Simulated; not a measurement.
**BClH₆Si₂: one molecule under many settings**

Aim: run BClH₆Si₂ under a spread of inputs, and see what each costs and gives.

Computed with an electronic-structure code, Gaussian basis. Level: the settings change from run to run.

## Step 1: The relaxed structure

The structure was relaxed beforehand with PBE0-D4 in a triple-zeta def2 set.

SMILES `B[SiH2][SiH2]Cl`, 10 atoms, charge 0, spin multiplicity 1.

Atoms are counted from 1 here; the program's logs count them from 0.

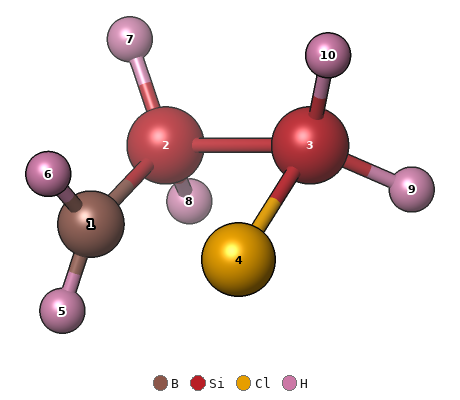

The geometry (boron brown, silicon red, chlorine amber, hydrogen pink); atoms are numbered from 1 in the order of the file.

## Step 2: r2SCAN/6-31G*

Options: atoms shaken by 0.03 Å, D3(BJ) dispersion, high accuracy.

File in.yaml:

```yaml
crystal:
  periodic: [false, false, false]
  atoms:
    - {symbol: B, position_ang: [-1.259826, 0.907571, -0.150796]}
    - {symbol: Si, position_ang: [0.662814, 0.675771, -0.668974]}
    - {symbol: Si, position_ang: [0.725400, -1.215903, 0.576104]}
    - {symbol: Cl, position_ang: [-1.393562, -1.249604, 0.723100]}
    - {symbol: H, position_ang: [-2.137369, 0.789805, -0.943546]}
    - {symbol: H, position_ang: [-1.474003, 1.507585, 0.918375]}
    - {symbol: H, position_ang: [1.644072, 1.707702, -0.219436]}
    - {symbol: H, position_ang: [0.962958, 0.348698, -2.141607]}
    - {symbol: H, position_ang: [1.112076, -2.559850, 0.039452]}
    - {symbol: H, position_ang: [1.188504, -1.171794, 1.956084]}
basis:
  gaussian: {orbitals: "6-31G*"}
hamiltonian: {xc: {name: r2SCAN}, dispersion: d3bj}
accuracy: high
```

Command:

```bash
> dft run in.yaml --threads 2 --pin off --events-out ev --progress --plain --max-ram 4352MiB
```

The program printed:

```text
Warning: the engine holds no damping parameters fitted to this dispersion correction and functional, so the run takes those fitted to r2scan beside the three-body term, which d3bj leaves out (hamiltonian.dispersion, under Limitations)
Functional definition: r2SCAN
  name "r2SCAN"
  cite "Furness, Kaplan, Ning, Perdew & Sun, J. Phys. Chem. Lett. 11, 8208 (2020) doi:10.1021/acs.jpclett.0c02405"
  cite "Furness, Kaplan, Ning, Perdew & Sun, J. Phys. Chem. Lett. 11, 9248 (2020) doi:10.1021/acs.jpclett.0c03077"
  parent r2scan
  parameter k0 = 0.174
  parameter k1 = 0.065
  parameter a1 = 4.9479
  exchange = r2scan_x(k0 = k0, k1 = k1, a1 = a1)
  correlation = r2scan_c
1909 factors; integrals over basis functions are off by at most 4.0e-9 eV
mean field evaluation 1: about -29046.0799 eV, gradient 1.9e1 eV
mean field evaluation 2: about -29045.8516 eV, gradient 2.1e1 eV
mean field evaluation 4: about -29047.5580 eV, gradient 4.5e-1 eV
mean field evaluation 8: about -29047.5425 eV, gradient 4.4e-2 eV
mean field evaluation 16: about -29047.5425 eV, gradient 1.8e-5 eV
mean field -29047.54250524 eV, -1067.4774979361 hartree, gradient 4.5e-8 eV, S^2 0.000000; 0 other end points of the search recorded, 0 dependent functions left out
reference -29047.54250609 eV, -1067.4774979674 hartree; 28, 28 occupied and 56, 56 virtual orbitals, 1909 factors
Total energy: -29047.61969680 eV, -1067.4803346738 hartree
```

Wall time 9.5 s (2 threads of Arm Neoverse V1, shared host).

## Step 3: PBEsol/def2-SVP

This run has density fitting with def2-universal-jkfit.

File in.yaml:

```yaml
crystal:
  periodic: [false, false, false]
  atoms:
    - {symbol: B, position_ang: [-1.262358, 0.908176, -0.146394]}
    - {symbol: Si, position_ang: [0.681987, 0.716890, -0.696163]}
    - {symbol: Si, position_ang: [0.741059, -1.226736, 0.576706]}
    - {symbol: Cl, position_ang: [-1.397951, -1.209498, 0.686031]}
    - {symbol: H, position_ang: [-2.132081, 0.834492, -0.962282]}
    - {symbol: H, position_ang: [-1.483501, 1.500975, 0.868652]}
    - {symbol: H, position_ang: [1.656672, 1.737394, -0.223922]}
    - {symbol: H, position_ang: [0.974811, 0.395704, -2.119885]}
    - {symbol: H, position_ang: [1.102441, -2.561076, 0.034174]}
    - {symbol: H, position_ang: [1.202021, -1.147421, 1.986181]}
basis:
  gaussian: {orbitals: def2-SVP, fitting: {mean_field: def2-universal-jkfit}}
hamiltonian: {xc: {name: PBEsol}}
output: {forces: true}
```

Launched as before.

The program printed (excerpt; [...] marks lines left out):

```text
Functional definition: PBEsol
  name "PBEsol"
  cite "Perdew et al., Phys. Rev. Lett. 100, 136406 (2008) doi:10.1103/PhysRevLett.100.136406"
  cite "Perdew, Burke & Ernzerhof, Phys. Rev. Lett. 77, 3865 (1996) doi:10.1103/PhysRevLett.77.3865"
  parent pbesol
[...]
567 factors; integrals over basis functions are off by at most 3.3e-1 eV
[...]
mean field -28975.51680012 eV, -1064.8306020936 hartree, gradient 2.6e-5 eV, S^2 0.000000; 0 other end points of the search recorded, 0 dependent functions left out
[...]
reference -28975.51683715 eV, -1064.8306034544 hartree; 28, 28 occupied and 70, 70 virtual orbitals, 567 factors
Total energy: -28975.51683715 eV, -1064.8306034544 hartree
Atom 0 at    -1.262358     0.908176    -0.146394 Å, force     0.413063    -0.462443     0.027065 eV/Å
Atom 1 at     0.681987     0.716890    -0.696163 Å, force    -0.263437    -0.006705     0.151285 eV/Å
Atom 2 at     0.741059    -1.226736     0.576706 Å, force     0.176615     0.284294    -0.221285 eV/Å
Atom 3 at    -1.397951    -1.209498     0.686031 Å, force    -0.435805     0.061974    -0.005376 eV/Å
Atom 4 at    -2.132081     0.834492    -0.962282 Å, force    -0.400172     0.001278    -0.417728 eV/Å
Atom 5 at    -1.483501     1.500975     0.868652 Å, force    -0.081641     0.325470     0.466031 eV/Å
Atom 6 at     1.656672     1.737394    -0.223922 Å, force     0.267770     0.235514     0.120028 eV/Å
Atom 7 at     0.974811     0.395704    -2.119885 Å, force     0.091367    -0.103692    -0.350217 eV/Å
Atom 8 at     1.102441    -2.561076     0.034174 Å, force     0.096453    -0.356809    -0.134002 eV/Å
Atom 9 at     1.202021    -1.147421     1.986181 Å, force     0.135785     0.021118     0.364199 eV/Å
Dipole moment:     0.299885    -0.252913     0.077064 e Å
```

Run time: 1.4 s. Hardware: 2 threads of Arm Neoverse V1, shared host.

Largest force 0.621 eV/Å, dipole 1.92 D.

## Step 4: B97/def2-TZVPP

Options: finite nuclei.

Edit in.yaml of step 3 so:

```diff
@@ -14,4 +14,4 @@
 basis:
-  gaussian: {orbitals: def2-SVP, fitting: {mean_field: def2-universal-jkfit}}
-hamiltonian: {xc: {name: PBEsol}}
+  gaussian: {orbitals: def2-TZVPP, nuclear_model: gaussian}
+hamiltonian: {xc: {name: B97}}
 output: {forces: true}
```

The command is unchanged.

The program printed (excerpt; [...] marks lines left out):

```text
Functional definition: B97
  name "B97"
  cite "Becke, J. Chem. Phys. 107, 8554 (1997) doi:10.1063/1.475007"
[...]
      + integral(e_c_pw_opposite_spin*poly(b97_u_opposite, cos0, cos1, cos2))
1418 factors; their error is unknown
[...]
mean field -29049.27726587 eV, -1067.5412492133 hartree, gradient 1.6e-5 eV, S^2 0.000000; 0 other end points of the search recorded, 0 dependent functions left out
[...]
reference -29049.27729781 eV, -1067.5412503870 hartree; 28, 28 occupied and 213, 213 virtual orbitals, 1418 factors
Total energy: -29049.27729781 eV, -1067.5412503870 hartree
Atom 0 at    -1.262358     0.908176    -0.146394 Å, force    -0.143373     0.184771    -0.033317 eV/Å
Atom 1 at     0.681987     0.716890    -0.696163 Å, force     0.124084     0.107376    -0.107384 eV/Å
Atom 2 at     0.741059    -1.226736     0.576706 Å, force     0.200820    -0.148144     0.080203 eV/Å
Atom 3 at    -1.397951    -1.209498     0.686031 Å, force    -0.202047    -0.163274     0.077506 eV/Å
Atom 4 at    -2.132081     0.834492    -0.962282 Å, force     0.024188     0.017190     0.032410 eV/Å
Atom 5 at    -1.483501     1.500975     0.868652 Å, force    -0.003890    -0.007554    -0.042175 eV/Å
Atom 6 at     1.656672     1.737394    -0.223922 Å, force    -0.009439    -0.006012    -0.015921 eV/Å
Atom 7 at     0.974811     0.395704    -2.119885 Å, force     0.000771     0.014708     0.013349 eV/Å
Atom 8 at     1.102441    -2.561076     0.034174 Å, force     0.005406     0.013302     0.016721 eV/Å
Atom 9 at     1.202021    -1.147421     1.986181 Å, force     0.003480    -0.012364    -0.021393 eV/Å
Dipole moment:     0.303430    -0.197729     0.050131 e Å
```

It took 14 s on 2 threads of Arm Neoverse V1, shared host; peak memory 0.76 GiB.

Largest force 0.271 eV/Å, dipole 1.76 D.

## Step 5: wB97/def2-TZVPD

Options: finite nuclei, the search for lower states set to full.

Edit in.yaml of step 4 so:

```diff
@@ -14,4 +14,5 @@
 basis:
-  gaussian: {orbitals: def2-TZVPP, nuclear_model: gaussian}
-hamiltonian: {xc: {name: B97}}
+  gaussian: {orbitals: def2-TZVPD, nuclear_model: gaussian}
+hamiltonian: {xc: {name: wB97}}
+scf: {lower_state_search: full}
 output: {forces: true}
```

Same command.

The program printed (excerpt; [...] marks lines left out):

```text
Functional definition: wB97
  name "wB97"
  cite "Chai & Head-Gordon, J. Chem. Phys. 128, 084106 (2008) doi:10.1063/1.2834918"
  cite "Becke, J. Chem. Phys. 107, 8554 (1997) doi:10.1063/1.475007"
[...]
  # The coefficients of nought are those of the uniform gas.
[...]
      + integral(e_c_pw_opposite_spin*poly(b97_u_opposite, 1, cos1, cos2, cos3, cos4))
1301 factors; their error is unknown
640 factors; integrals over basis functions are off by at most 3.8e-5 eV
[...]
mean field -29052.46141717 eV, -1067.6582646153 hartree, gradient 3.5e-5 eV, S^2 0.000000; 0 other end points of the search recorded, 0 dependent functions left out
[...]
reference -29052.46139979 eV, -1067.6582639765 hartree; 28, 28 occupied and 195, 195 virtual orbitals, 1301 factors
Total energy: -29052.46139979 eV, -1067.6582639765 hartree
Atom 0 at    -1.262358     0.908176    -0.146394 Å, force     0.018932     0.252006    -0.127389 eV/Å
Atom 1 at     0.681987     0.716890    -0.696163 Å, force     0.119312    -0.047617    -0.015782 eV/Å
Atom 2 at     0.741059    -1.226736     0.576706 Å, force    -0.070489    -0.110961     0.080771 eV/Å
Atom 3 at    -1.397951    -1.209498     0.686031 Å, force     0.124162    -0.216328     0.076923 eV/Å
Atom 4 at    -2.132081     0.834492    -0.962282 Å, force    -0.033971     0.005735    -0.006725 eV/Å
Atom 5 at    -1.483501     1.500975     0.868652 Å, force    -0.020703     0.017438     0.026800 eV/Å
Atom 6 at     1.656672     1.737394    -0.223922 Å, force    -0.067309    -0.045178    -0.022461 eV/Å
Atom 7 at     0.974811     0.395704    -2.119885 Å, force    -0.031617     0.024916     0.071239 eV/Å
Atom 8 at     1.102441    -2.561076     0.034174 Å, force    -0.014036     0.112527     0.021836 eV/Å
Atom 9 at     1.202021    -1.147421     1.986181 Å, force    -0.024281     0.007462    -0.105211 eV/Å
Dipole moment:     0.344884    -0.175305     0.037568 e Å
```

It took 16 s on 2 threads of Arm Neoverse V1, shared host; peak memory 0.57 GiB.

Largest force 0.283 eV/Å, dipole 1.87 D.

## Step 6: LC-wPBE/def2-SVPD

Options: multiplicity 3, atoms shaken by 0.03 Å.

File in.yaml:

```yaml
crystal:
  periodic: [false, false, false]
  atoms:
    - {symbol: B, position_ang: [-1.244381, 0.842881, -0.100763]}
    - {symbol: Si, position_ang: [0.694958, 0.681206, -0.637967]}
    - {symbol: Si, position_ang: [0.765033, -1.224814, 0.553462]}
    - {symbol: Cl, position_ang: [-1.400955, -1.202015, 0.662016]}
    - {symbol: H, position_ang: [-2.105137, 0.845517, -0.949371]}
    - {symbol: H, position_ang: [-1.534056, 1.466399, 0.841613]}
    - {symbol: H, position_ang: [1.678693, 1.773603, -0.189712]}
    - {symbol: H, position_ang: [0.954028, 0.393183, -2.127781]}
    - {symbol: H, position_ang: [1.084443, -2.555753, 0.026149]}
    - {symbol: H, position_ang: [1.239801, -1.139689, 1.989623]}
basis:
  gaussian: {orbitals: def2-SVPD}
magnetization: {spin_polarized: true, initial_magnetization: 2}
hamiltonian: {xc: {name: LC-wPBE}}
output: {forces: true}
```

The command is unchanged.

The program printed (excerpt; [...] marks lines left out):

```text
Functional definition: LC-wPBE
  name "LC-wPBE"
  cite "Vydrov & Scuseria, J. Chem. Phys. 125, 234109 (2006) doi:10.1063/1.2409292"
  cite "Heyd & Scuseria, J. Chem. Phys. 120, 7274 (2004) doi:10.1063/1.1668634"
  cite "Ernzerhof & Perdew, J. Chem. Phys. 109, 3313 (1998) doi:10.1063/1.476928"
  cite "Perdew, Burke & Ernzerhof, Phys. Rev. Lett. 77, 3865 (1996) doi:10.1103/PhysRevLett.77.3865"
  parent pbe
[...]
1275 factors; their error is unknown
692 factors; integrals over basis functions are off by at most 2.8e-5 eV
[...]
mean field -29028.74852875 eV, -1066.7868320392 hartree, gradient 2.4e-5 eV, S^2 2.015574; 4 other end points of the search recorded, 0 dependent functions left out
[...]
reference -29028.74852876 eV, -1066.7868320395 hartree; 29, 27 occupied and 114, 116 virtual orbitals, 1275 factors
Total energy: -29028.74852876 eV, -1066.7868320395 hartree
Atom 0 at    -1.244381     0.842881    -0.100763 Å, force    -1.508982     1.310642    -0.787831 eV/Å
Atom 1 at     0.694958     0.681206    -0.637967 Å, force     1.476542     2.602510    -2.215835 eV/Å
Atom 2 at     0.765033    -1.224814     0.553462 Å, force    -0.720856    -1.153874     1.879229 eV/Å
Atom 3 at    -1.400955    -1.202015     0.662016 Å, force     0.146514    -2.417112     0.936024 eV/Å
Atom 4 at    -2.105137     0.845517    -0.949371 Å, force     0.838788    -0.399996    -0.819041 eV/Å
Atom 5 at    -1.534056     1.466399     0.841613 Å, force     0.877030     0.658595     1.103765 eV/Å
Atom 6 at     1.678693     1.773603    -0.189712 Å, force    -0.577055    -0.611424    -0.051975 eV/Å
Atom 7 at     0.954028     0.393183    -2.127781 Å, force    -0.334775     0.135641     0.814061 eV/Å
Atom 8 at     1.084443    -2.555753     0.026149 Å, force     0.001273    -0.276043    -0.347187 eV/Å
Atom 9 at     1.239801    -1.139689     1.989623 Å, force    -0.198479     0.151060    -0.511210 eV/Å
Dipole moment:     0.535109    -0.141150    -0.038229 e Å
```

Wall time 21 s (2 threads of Arm Neoverse V1, shared host); peak memory 0.61 GiB.

Largest force 3.723 eV/Å, dipole 2.66 D, ⟨S²⟩ 2.016.

[end of part 1 of 2]
